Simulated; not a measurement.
# The band structure of GdMg₃ by spin

GdMg₃ (space group Fm3̄m, No. 225), with a = 7.310 Å. Calculated with the LDA+U functional (a plane-wave cutoff of 420 eV and 8 × 8 × 8 k-points). The cell of 4 atoms carries a moment of 7.40 μB. Zero is the Fermi level, the same for both spins.

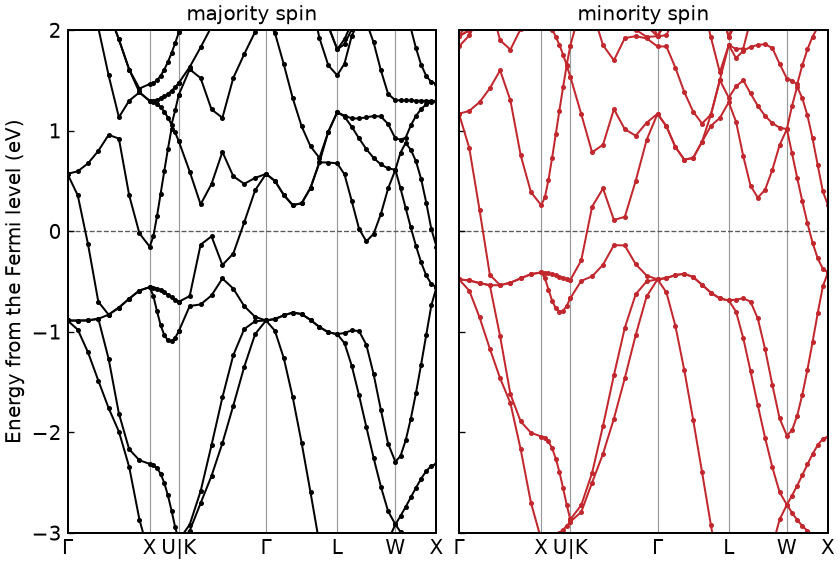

Two majority bands cross the Fermi level. One minority band crosses the Fermi level. The bands are those of this one magnetic state; whether another order of the moments lies lower isn't tested here.

The run (SCF, states at listed k-points, bands and DOS, LDA+U, spin-polarised, GdMg3, 4 atoms, k-mesh 8×8×8, cutoff 420 eV, dense mesh 12×12×12) took 9.4 s on 4 threads of Intel Xeon Platinum 8488C (Sapphire Rapids), shared host.
